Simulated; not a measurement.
# How the atoms of HfB₂ vibrate

HfB₂, hexagonal, space group P6/mmm (No. 191), a = 3.127 Å and c = 3.447 Å. The arrows show how the atoms move in two of the vibrations at the zone centre; half a period later all arrows turn round. Modes computed with PBEsol by linear response (a plane-wave cutoff of 420 eV and 15 × 15 × 12 k-points), at the computed lattice constants.

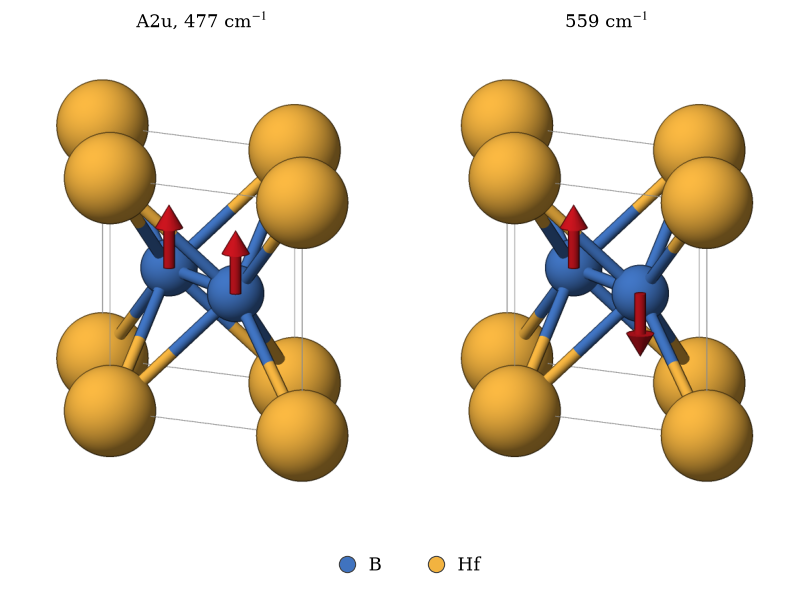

The A2u mode at 477 cm⁻¹: B has 89 % of the kinetic energy. The mode at 559 cm⁻¹: the Hf atom stays at rest and the B atoms move.

Measured cost: 32 s on 4 threads of Arm Neoverse V1, shared host (DFPT phonons, PBEsol, HfB2, 3 atoms, k-mesh 15×15×12, cutoff 420 eV).
